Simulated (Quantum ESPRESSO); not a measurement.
**Run report: KSr3, fields calculation (part 1 of 2)**

- system: KSr3 (P1, 4 atoms in the cell)
- method: Kohn-Sham DFT of a periodic cell, revPBE with rVV10, PseudoDojo 0.4 SR PBE stringent, no spin polarisation (Quantum ESPRESSO 7.5)

The structure derives from a Materials Project entry.

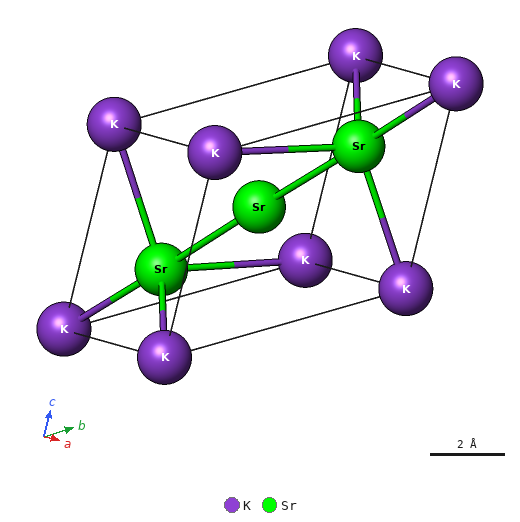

*The structure as given in the input (ball-and-stick view of the cell of the calculation, seen slightly off an axis). An atom can appear more than once, as a periodic image.*

Near neighbours in the periodic cell (some may lie outside the picture): K has 8 Sr at 4.19 to 4.27 Å; Sr has 4 K at 4.19 to 4.27 Å and 4 Sr at 4.20 to 4.27 Å; Sr has 8 Sr at 4.20 to 4.27 Å.

Input
```
&CONTROL
  calculation = 'scf'
  prefix = 'pwscf'
  outdir = './tmp'
  pseudo_dir = './pseudo'
  tprnfor = .true.
  tstress = .true.
  disk_io = 'low'
/
&SYSTEM
  ibrav = 0
  nat = 4
  ntyp = 2
  ecutwfc = 74
  nbnd = 28
  input_dft = 'sla+pw+revx+pbc+vv10'
  occupations = 'tetrahedra_opt'
/
&ELECTRONS
  conv_thr = 8d-10
  electron_maxstep = 120
  mixing_beta = 0.5
/
ATOMIC_SPECIES
K     39.0983 K.upf
Sr    87.6200 Sr.upf
CELL_PARAMETERS angstrom
   0.0000000000    4.8953310000    4.8953310000
   4.8953310000    0.0000000000    4.8953310000
   4.8953310000    4.8953310000    0.0000000000
ATOMIC_POSITIONS crystal
K      0.9970598700    0.0014815600    0.0031602000
Sr     0.2554769800    0.2465617500    0.2479841000
Sr     0.7481872400    0.7547490900    0.7463513200
Sr     0.4992759100    0.4972076000    0.5025043800
K_POINTS automatic
4 4 4 0 0 0
```

File pp_density.in
```
&INPUTPP
  prefix = 'pwscf'
  outdir = './tmp'
  filplot = 'density.dat'
  plot_num = 0
/
&PLOT
  nfile = 1
  filepp(1) = 'density.dat'
  iflag = 3
  output_format = 6
  fileout = 'density.cube'
/
```

File pp_potential.in
```
&INPUTPP
  prefix = 'pwscf'
  outdir = './tmp'
  filplot = 'potential.dat'
  plot_num = 11
/
&PLOT
  nfile = 1
  filepp(1) = 'potential.dat'
  iflag = 3
  output_format = 6
  fileout = 'potential.cube'
/
```

File pp_elf.in
```
&INPUTPP
  prefix = 'pwscf'
  outdir = './tmp'
  filplot = 'elf.dat'
  plot_num = 8
/
&PLOT
  nfile = 1
  filepp(1) = 'elf.dat'
  iflag = 3
  output_format = 6
  fileout = 'elf.cube'
/
```

File pp_potential_ks.in
```
&INPUTPP
  prefix = 'pwscf'
  outdir = './tmp'
  filplot = 'potential_ks.dat'
  plot_num = 1
/
&PLOT
  nfile = 1
  filepp(1) = 'potential_ks.dat'
  iflag = 3
  output_format = 6
  fileout = 'potential_ks.cube'
/
```

Launched with:
```bash
OMP_NUM_THREADS=1 pw.x -in pw.in > pw.out
OMP_NUM_THREADS=1 pp.x -in pp_density.in > pp_density.out
OMP_NUM_THREADS=1 pp.x -in pp_potential.in > pp_potential.out
OMP_NUM_THREADS=1 pp.x -in pp_elf.in > pp_elf.out
OMP_NUM_THREADS=1 pp.x -in pp_potential_ks.in > pp_potential_ks.out
```

What the program printed
```
This program is part of the open-source Quantum ESPRESSO suite
     for quantum simulation of materials; please cite
         "P. Giannozzi et al., J. Phys.:Condens. Matter 21 395502 (2009);
         "P. Giannozzi et al., J. Phys.:Condens. Matter 29 465901 (2017);
         "P. Giannozzi et al., J. Chem. Phys. 152 154105 (2020);
          URL
     in publications or presentations arising from this work. More details at

     Message from routine iosys:
     BEWARE:  force calculation with tetrahedra (not recommanded)
     Message from routine iosys:
     BEWARE: stress calculation with tetrahedra (not recommanded)

     IMPORTANT: XC functional enforced from input :
     Exchange-correlation= SLA+PW+REVX+PBC+VV10
                           (   1   4   4   4  26   0   0)
     Any further DFT definition will be discarded
     Please, verify this is what you really want

     [opt_tetra]  Optimized tetrahedron method is used.

     G-vector sticks info
     --------------------
     sticks:   dense  smooth     PW     G-vecs:    dense   smooth      PW
     Sum        3481    3481    955               135995   135995   19579

     Using Slab Decomposition

     bravais-lattice index     =            0
     lattice parameter (alat)  =      13.0827  a.u.
     unit-cell volume          =    1583.3349 (a.u.)^3
     number of atoms/cell      =            4
     number of atomic types    =            2
     number of electrons       =        39.00
     number of Kohn-Sham states=           28
     kinetic-energy cutoff     =      74.0000  Ry
     charge density cutoff     =     296.0000  Ry
     scf convergence threshold =      8.0E-10
     mixing beta               =       0.5000
     number of iterations used =            8  plain     mixing
     Exchange-correlation= SLA+PW+REVX+PBC+VV10
                           (   1   4   4   4  26   0   0)

     celldm(1)=  13.082656  celldm(2)=   0.000000  celldm(3)=   0.000000
     celldm(4)=   0.000000  celldm(5)=   0.000000  celldm(6)=   0.000000

     crystal axes: (cart. coord. in units of alat)
               a(1) = (   0.000000   0.707107   0.707107 )
               a(2) = (   0.707107   0.000000   0.707107 )
               a(3) = (   0.707107   0.707107   0.000000 )

     reciprocal axes: (cart. coord. in units 2 pi/alat)
               b(1) = ( -0.707107  0.707107  0.707107 )
               b(2) = (  0.707107 -0.707107  0.707107 )
               b(3) = (  0.707107  0.707107 -0.707107 )

     PseudoPot. # 1 for K  read from file:
     K.upf
     Pseudo is Norm-conserving + core correction, Zval =  9.0
     Generated using ONCVPSP code by D. R. Hamann
     Using radial grid of 2222 points,  6 beta functions with:
                l(1) =   0
                l(2) =   0
                l(3) =   1
                l(4) =   1
                l(5) =   2
                l(6) =   2

     PseudoPot. # 2 for Sr read from file:
     Sr.upf
     Pseudo is Norm-conserving + core correction, Zval = 10.0
     Generated using ONCVPSP code by D. R. Hamann
     Using radial grid of 1834 points,  6 beta functions with:
                l(1) =   0
                l(2) =   0
                l(3) =   1
                l(4) =   1
                l(5) =   2
                l(6) =   2

     atomic species   valence    mass     pseudopotential
     K                 9.00    39.09830     K ( 1.00)
     Sr               10.00    87.62000     Sr( 1.00)

     No symmetry found

   Cartesian axes

     site n.     atom                  positions (alat units)
         1        K      tau(   1) = (   0.0032822   0.7072624   0.7060754  )
         2        Sr     tau(   2) = (   0.3496967   0.3560007   0.3549950  )
         3        Sr     tau(   3) = (   1.0614383   1.0567984   1.0627365  )
         4        Sr     tau(   4) = (   0.7069031   0.7083656   0.7046202  )

     number of k points=    36 (tetrahedron method)
                       cart. coord. in units 2pi/alat
        k(    1) = (   0.0000000   0.0000000   0.0000000), wk =   0.0312500
        k(    2) = (   0.1767767   0.1767767  -0.1767767), wk =   0.0625000
        k(    3) = (  -0.3535534  -0.3535534   0.3535534), wk =   0.0312500
        k(    4) = (   0.3535534   0.0000000   0.0000000), wk =   0.0625000
        k(    5) = (  -0.1767767  -0.5303301   0.5303301), wk =   0.0625000
        k(    6) = (   0.0000000  -0.3535534   0.3535534), wk =   0.0625000
        k(    7) = (  -0.7071068   0.0000000   0.0000000), wk =   0.0312500
        k(    8) = (  -0.7071068   0.3535534  -0.0000000), wk =   0.0625000
        k(    9) = (  -0.1767767  -0.1767767  -0.1767767), wk =   0.0625000
        k(   10) = (  -0.1767767   0.1767767   0.1767767), wk =   0.0625000
        k(   11) = (   0.1767767  -0.1767767   0.1767767), wk =   0.0625000
        k(   12) = (   0.3535534   0.3535534   0.3535534), wk =   0.0312500
        k(   13) = (   0.3535534  -0.3535534  -0.3535534), wk =   0.0312500
        k(   14) = (  -0.3535534   0.3535534  -0.3535534), wk =   0.0312500
        k(   15) = (   0.0000000   0.3535534   0.0000000), wk =   0.0625000
        k(   16) = (   0.0000000   0.0000000   0.3535534), wk =   0.0625000
        k(   17) = (   0.1767767   0.5303301   0.5303301), wk =   0.0625000
        k(   18) = (   0.1767767  -0.5303301  -0.5303301), wk =   0.0625000
        k(   19) = (  -0.1767767   0.5303301  -0.5303301), wk =   0.0625000
        k(   20) = (  -0.5303301  -0.1767767  -0.5303301), wk =   0.0625000
        k(   21) = (   0.5303301   0.1767767  -0.5303301), wk =   0.0625000
        k(   22) = (  -0.5303301   0.1767767   0.5303301), wk =   0.0625000
        k(   23) = (   0.5303301  -0.1767767   0.5303301), wk =   0.0625000
        k(   24) = (   0.5303301   0.5303301  -0.1767767), wk =   0.0625000
        k(   25) = (  -0.5303301   0.5303301   0.1767767), wk =   0.0625000
        k(   26) = (   0.5303301  -0.5303301   0.1767767), wk =   0.0625000
        k(   27) = (  -0.5303301  -0.5303301  -0.1767767), wk =   0.0625000
        k(   28) = (   0.0000000   0.3535534   0.3535534), wk =   0.0625000
        k(   29) = (  -0.3535534  -0.0000000  -0.3535534), wk =   0.0625000
        k(   30) = (   0.3535534   0.0000000  -0.3535534), wk =   0.0625000
        k(   31) = (   0.3535534   0.3535534   0.0000000), wk =   0.0625000
        k(   32) = (  -0.3535534   0.3535534  -0.0000000), wk =   0.0625000
        k(   33) = (   0.0000000  -0.7071068   0.0000000), wk =   0.0312500
        k(   34) = (   0.0000000   0.0000000  -0.7071068), wk =   0.0312500
        k(   35) = (   0.3535534  -0.7071068   0.0000000), wk =   0.0625000
        k(   36) = (   0.7071068   0.0000000   0.3535534), wk =   0.0625000

     Dense  grid:   135995 G-vectors     FFT dimensions: (  72,  72,  72)

     Initial potential from superposition of free atoms

     starting charge      38.9557, renormalised to      39.0000

Carrying out rVV10 run using the following parameters:
Nqs =      20    Nr_points =    1024   r_max =   100.000
b_value =  6.30000    beta =  0.00901
     q_mesh =  0.00010000  0.00030000  0.00058939  0.00100810
               0.00161396  0.00249058  0.00375900  0.00559430
               0.00824984  0.01209221  0.01765183  0.02569619
               0.03733578  0.05417739  0.07854596  0.11380545
               0.16482331  0.23864234  0.34545298  0.50000000

Gradients computed in Reciprocal space

     Starting wfcs are   20 randomized atomic wfcs +    8 random wfcs

     Self-consistent Calculation

     iteration #  1     ecut=    74.00 Ry     beta= 0.50
     Davidson diagonalization with overlap
     ethr =  1.00E-02,  avg # of iterations =  8.5

     Threshold (ethr) on eigenvalues was too large:
     Diagonalizing with lowered threshold

     Davidson diagonalization with overlap
     c_bands:  2 eigenvalues not converged
     c_bands:  1 eigenvalues not converged
     c_bands:  1 eigenvalues not converged
     c_bands:  1 eigenvalues not converged
     ethr =  1.46E-05,  avg # of iterations = 12.8

     total energy              =    -265.29393217 Ry
     estimated scf accuracy    <       0.00410155 Ry

     iteration #  2     ecut=    74.00 Ry     beta= 0.50
     Davidson diagonalization with overlap
     ethr =  1.05E-05,  avg # of iterations =  2.1

     total energy              =    -265.29467294 Ry
     estimated scf accuracy    <       0.00132953 Ry

     iteration #  3     ecut=    74.00 Ry     beta= 0.50
     Davidson diagonalization with overlap
     ethr =  3.41E-06,  avg # of iterations =  4.6

     total energy              =    -265.29501321 Ry
     estimated scf accuracy    <       0.00075938 Ry

     iteration #  4     ecut=    74.00 Ry     beta= 0.50
     Davidson diagonalization with overlap
     ethr =  1.95E-06,  avg # of iterations =  2.0

     total energy              =    -265.29506581 Ry
     estimated scf accuracy    <       0.00008509 Ry

     iteration #  5     ecut=    74.00 Ry     beta= 0.50
     Davidson diagonalization with overlap
     ethr =  2.18E-07,  avg # of iterations =  4.1

     total energy              =    -265.29508107 Ry
     estimated scf accuracy    <       0.00016582 Ry

     iteration #  6     ecut=    74.00 Ry     beta= 0.50
     Davidson diagonalization with overlap
     ethr =  2.18E-07,  avg # of iterations =  1.1

     total energy              =    -265.29508524 Ry
     estimated scf accuracy    <       0.00008119 Ry

     iteration #  7     ecut=    74.00 Ry     beta= 0.50
     Davidson diagonalization with overlap
     ethr =  2.08E-07,  avg # of iterations =  1.0

     total energy              =    -265.29508486 Ry
     estimated scf accuracy    <       0.00002826 Ry

     iteration #  8     ecut=    74.00 Ry     beta= 0.50
     Davidson diagonalization with overlap
     ethr =  7.25E-08,  avg # of iterations =  1.0

     total energy              =    -265.29508544 Ry
     estimated scf accuracy    <       0.00002016 Ry

     iteration #  9     ecut=    74.00 Ry     beta= 0.50
     Davidson diagonalization with overlap
     ethr =  5.17E-08,  avg # of iterations =  1.0

     total energy              =    -265.29508498 Ry
     estimated scf accuracy    <       0.00003068 Ry

     iteration # 10     ecut=    74.00 Ry     beta= 0.50
     Davidson diagonalization with overlap
     ethr =  5.17E-08,  avg # of iterations =  1.0

     total energy              =    -265.29508585 Ry
     estimated scf accuracy    <       0.00000465 Ry

     iteration # 11     ecut=    74.00 Ry     beta= 0.50
     Davidson diagonalization with overlap
     ethr =  1.19E-08,  avg # of iterations =  1.0

     total energy              =    -265.29508595 Ry
     estimated scf accuracy    <       0.00000265 Ry

     iteration # 12     ecut=    74.00 Ry     beta= 0.50
     Davidson diagonalization with overlap
     ethr =  6.80E-09,  avg # of iterations =  1.0

     total energy              =    -265.29508599 Ry
     estimated scf accuracy    <       0.00000442 Ry

     iteration # 13     ecut=    74.00 Ry     beta= 0.50
     Davidson diagonalization with overlap
     ethr =  6.80E-09,  avg # of iterations =  1.0

     total energy              =    -265.29508601 Ry
     estimated scf accuracy    <       0.00000238 Ry

     iteration # 14     ecut=    74.00 Ry     beta= 0.50
     Davidson diagonalization with overlap
     ethr =  6.10E-09,  avg # of iterations =  1.0

     total energy              =    -265.29508608 Ry
     estimated scf accuracy    <       0.00000070 Ry

     iteration # 15     ecut=    74.00 Ry     beta= 0.50
     Davidson diagonalization with overlap
     ethr =  1.79E-09,  avg # of iterations =  1.1

     total energy              =    -265.29508608 Ry
     estimated scf accuracy    <       0.00000148 Ry

     iteration # 16     ecut=    74.00 Ry     beta= 0.50
     Davidson diagonalization with overlap
     ethr =  1.79E-09,  avg # of iterations =  1.0

     total energy              =    -265.29508609 Ry
     estimated scf accuracy    <       0.00000097 Ry

     iteration # 17     ecut=    74.00 Ry     beta= 0.50
     Davidson diagonalization with overlap
     ethr =  1.79E-09,  avg # of iterations =  1.0

     total energy              =    -265.29508605 Ry
     estimated scf accuracy    <       0.00000384 Ry

     iteration # 18     ecut=    74.00 Ry     beta= 0.50
     Davidson diagonalization with overlap
     ethr =  1.79E-09,  avg # of iterations =  1.0

     total energy              =    -265.29508609 Ry
     estimated scf accuracy    <       0.00000066 Ry

     iteration # 19     ecut=    74.00 Ry     beta= 0.50
     Davidson diagonalization with overlap
     ethr =  1.69E-09,  avg # of iterations =  1.0

     total energy              =    -265.29508608 Ry
     estimated scf accuracy    <       0.00000071 Ry

     iteration # 20     ecut=    74.00 Ry     beta= 0.50
     Davidson diagonalization with overlap
     ethr =  1.69E-09,  avg # of iterations =  1.0

     total energy              =    -265.29508608 Ry
     estimated scf accuracy    <       0.00000034 Ry

     iteration # 21     ecut=    74.00 Ry     beta= 0.50
     Davidson diagonalization with overlap
     ethr =  8.79E-10,  avg # of iterations =  1.0

     total energy              =    -265.29508608 Ry
     estimated scf accuracy    <       0.00000008 Ry

     iteration # 22     ecut=    74.00 Ry     beta= 0.50
     Davidson diagonalization with overlap
     ethr =  2.12E-10,  avg # of iterations =  1.0

     total energy              =    -265.29508609 Ry
     estimated scf accuracy    <       0.00000003 Ry

     iteration # 23     ecut=    74.00 Ry     beta= 0.50
     Davidson diagonalization with overlap
     ethr =  8.72E-11,  avg # of iterations =  1.1

     total energy              =    -265.29508609 Ry
     estimated scf accuracy    <       0.00000003 Ry

     iteration # 24     ecut=    74.00 Ry     beta= 0.50
     Davidson diagonalization with overlap
     ethr =  8.43E-11,  avg # of iterations =  1.0

     total energy              =    -265.29508609 Ry
     estimated scf accuracy    <       0.00000003 Ry

     iteration # 25     ecut=    74.00 Ry     beta= 0.50
     Davidson diagonalization with overlap
     ethr =  6.62E-11,  avg # of iterations =  1.0

     total energy              =    -265.29508609 Ry
     estimated scf accuracy    <       0.00000002 Ry

     iteration # 26     ecut=    74.00 Ry     beta= 0.50
     Davidson diagonalization with overlap
     ethr =  4.93E-11,  avg # of iterations =  1.0

     total energy              =    -265.29508609 Ry
     estimated scf accuracy    <          7.8E-09 Ry

     iteration # 27     ecut=    74.00 Ry     beta= 0.50
     Davidson diagonalization with overlap
     ethr =  2.01E-11,  avg # of iterations =  1.0

     End of self-consistent calculation

          k = 0.0000 0.0000 0.0000 ( 16889 PWs)   bands (ev):

   -32.6821 -32.6800 -32.5307 -27.0310 -14.6460 -14.6449 -14.6443 -14.6387
   -14.6369 -14.6363 -14.4889 -14.4856 -14.4841 -10.5305 -10.5289 -10.5276
     0.9070   4.4380   4.4381   4.6815   4.6838   4.6864   4.8325   4.8367
     4.8398   6.9133   7.0018   7.0158

          k = 0.1768 0.1768-0.1768 ( 17015 PWs)   bands (ev):

   -32.6818 -32.6803 -32.5308 -27.0310 -14.6508 -14.6490 -14.6466 -14.6367
   -14.6359 -14.6301 -14.4892 -14.4855 -14.4826 -10.5308 -10.5291 -10.5276
     1.2657   3.6828   4.4868   4.4883   4.6429   4.6448   4.6798   5.0601
     5.0609   6.3817   6.6046   6.6381

          k =-0.3536-0.3536 0.3536 ( 16986 PWs)   bands (ev):

   -32.6811 -32.6808 -32.5310 -27.0310 -14.6519 -14.6487 -14.6437 -14.6370
   -14.6363 -14.6346 -14.4898 -14.4841 -14.4809 -10.5311 -10.5292 -10.5276
     2.1041   2.4521   4.5162   4.5173   4.6491   4.6562   4.7445   5.4349
     5.4448   5.4677   5.9984   6.0455

          k = 0.3536 0.0000 0.0000 ( 17033 PWs)   bands (ev):

   -32.6817 -32.6803 -32.5309 -27.0310 -14.6582 -14.6567 -14.6431 -14.6333
   -14.6295 -14.6279 -14.4926 -14.4839 -14.4811 -10.5307 -10.5291 -10.5277
     1.3836   3.9834   4.0144   4.1532   4.5224   4.5234   4.7563   5.2681
     5.2716   6.6360   6.6493   7.1187

          k =-0.1768-0.5303 0.5303 ( 17030 PWs)   bands (ev):

   -32.6812 -32.6807 -32.5310 -27.0310 -14.6591 -14.6583 -14.6472 -14.6328
   -14.6284 -14.6260 -14.4916 -14.4823 -14.4813 -10.5310 -10.5291 -10.5277
     2.1331   2.9359   3.6012   3.9625   4.4828   4.9620   5.0346   5.5084
     5.5496   5.9743   6.0733   6.4235

          k = 0.0000-0.3536 0.3536 ( 17018 PWs)   bands (ev):

   -32.6813 -32.6806 -32.5310 -27.0310 -14.6572 -14.6511 -14.6467 -14.6370
   -14.6344 -14.6252 -14.4876 -14.4848 -14.4830 -10.5307 -10.5290 -10.5280
     1.8232   3.3208   3.4826   4.3359   4.4398   4.9512   5.0209   5.3607
     5.3700   5.9466   6.3350   6.5732

          k =-0.7071 0.0000 0.0000 ( 17054 PWs)   bands (ev):

   -32.6812 -32.6806 -32.5310 -27.0310 -14.6664 -14.6647 -14.6493 -14.6249
   -14.6231 -14.6218 -14.4983 -14.4807 -14.4780 -10.5311 -10.5291 -10.5276
     2.5616   2.7352   3.4601   3.7132   4.4908   4.4917   5.4368   5.5970
     5.5979   6.0490   6.3544   6.3622

          k =-0.7071 0.3536-0.0000 ( 17084 PWs)   bands (ev):

   -32.6810 -32.6808 -32.5310 -27.0310 -14.6664 -14.6492 -14.6469 -14.6437
   -14.6239 -14.6229 -14.4892 -14.4866 -14.4787 -10.5310 -10.5291 -10.5277
     2.8598   2.9140   2.9279   3.4112   4.9816   4.9859   5.1352   5.1386
     5.6906   6.0411   6.0438   6.6561

          k =-0.1768-0.1768-0.1768 ( 17015 PWs)   bands (ev):
```

Timing: the Quantum ESPRESSO run behind this (4 atoms in its input) needed 6.2 min of wall time on one thread of AMD EPYC 9R14 (Zen 4). The host was shared, so the time is rough.
